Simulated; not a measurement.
# Spin-resolved density of states of V₃Si

V₃Si, cubic, space group Pm3̄n (No. 223), a = 4.732 Å. Computed with r²SCAN (a plane-wave cutoff of 500 eV and 8 × 8 × 8 k-points); the density of states was taken on 12 × 12 × 12 k-points. Moments: V 0.2 μB, all in one direction; whether another order lies lower isn't shown here.

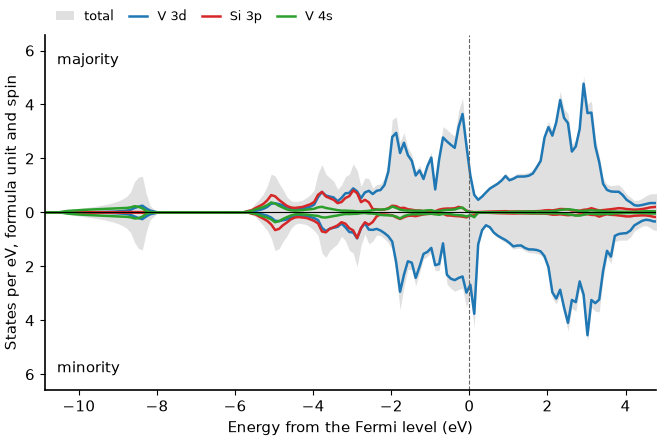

Filled majority states outnumber filled minority ones by 0.64 per formula unit: that is the net spin moment in μB. At the Fermi level the two spins have 1.8 (majority) and 3.2 (minority) states per eV and formula unit. Minority states prevail there. r²SCAN tends to exaggerate moments in metals, and gives one to some in which none is measured.

Measured cost: 54 s on 4 threads of Intel Xeon at 2.60GHz (Ice Lake), shared host (SCF, bands and DOS, r2SCAN, spin-polarised, V3Si, 8 atoms, k-mesh 8×8×8, cutoff 500 eV, dense mesh 12×12×12).
